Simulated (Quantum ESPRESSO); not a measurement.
# Resistivity of HfN from phonon scattering

HfN in the cubic space group Fm3̄m, with a = 4.544 Å. Computed with PBE in Quantum ESPRESSO: phonons by linear response on 3 × 3 × 3 wavevectors and couplings interpolated to a 20 × 20 × 20 mesh.

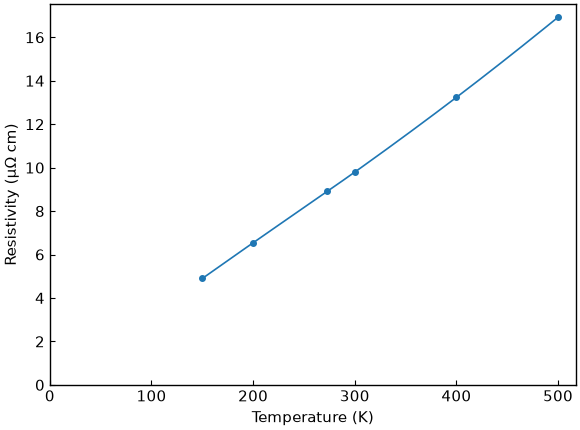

At 300 K scattering by phonons gives 9.79 μΩ cm. Above room temperature the resistivity rises as T to the power 1.07, almost in proportion to T. Impurities, defects and surfaces, which add to the resistivity of a real sample, are left out.

Spin–orbit coupling is left out; with Hf in the crystal it can change these values noticeably.

Wall times in the study that this comes from, which may hold more runs than are used here (PBE, HfN, 2 atoms, k-mesh 9×9×9, cutoff 1142.9 eV), all on 8 MPI ranks of Arm Neoverse V2, shared host:

| program | run | q-mesh | fine q-mesh | dense mesh | wall time |
| --- | --- | --- | --- | --- | --- |
| Quantum ESPRESSO's pw.x | SCF | – | – | – | 3.7 s |
| Quantum ESPRESSO's ph.x | phonons by linear response | 3×3×3 | – | – | 5.5 min |
| Quantum ESPRESSO's epw.x | resistivity from the Boltzmann equation | 3×3×3 | 10×10×10 | 20×20×20 | 1.8 min |

Each time is that of one step. Some steps read the files of earlier runs, which need not all be listed here.

[This study's Quantum ESPRESSO runs used version 7.5.]
